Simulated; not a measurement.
# Zone-centre vibrations of AlP

AlP, cubic, space group F4̄3m (No. 216); a = 5.452 Å. Zone-centre modes computed with PBE+D3(BJ) by linear response (a plane-wave cutoff of 420 eV and 8 × 8 × 8 k-points), at the computed lattice constants. Each line is drawn with a width of 10 cm⁻¹, chosen for the plot; the lines are those of transverse modes, and the longitudinal ones of polar modes lie higher.

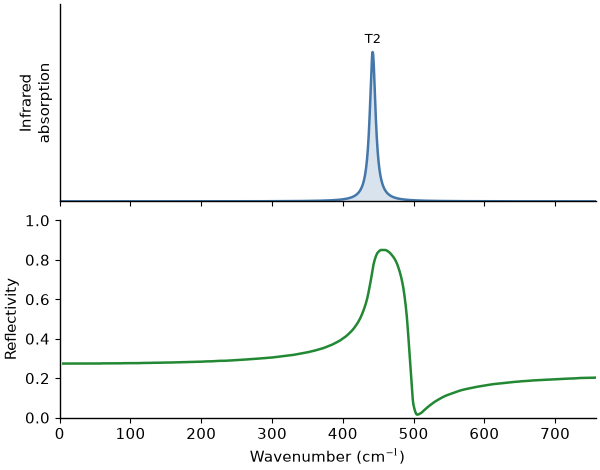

With two atoms in the primitive cell there are 3 optical modes. The two transverse ones lie at 442.2 cm⁻¹; the longitudinal one is lifted by its electric field. The vibrations raise the dielectric constant from 8.07 (electrons alone) to 10.21. By the Lyddane–Sachs–Teller relation the longitudinal partner of the single infrared mode then lies at 497 cm⁻¹. More than 80 % of the light is reflected from about 445 to 475 cm⁻¹: the reststrahlen band. The reflectivity treats each mode as an oscillator whose damping is assumed to be 2 % of its frequency.

Run time: 7.7 s on 4 threads of Arm Neoverse V1, shared host (DFPT phonons, PBE+D3(BJ), AlP, 2 atoms, k-mesh 8×8×8, cutoff 420 eV).
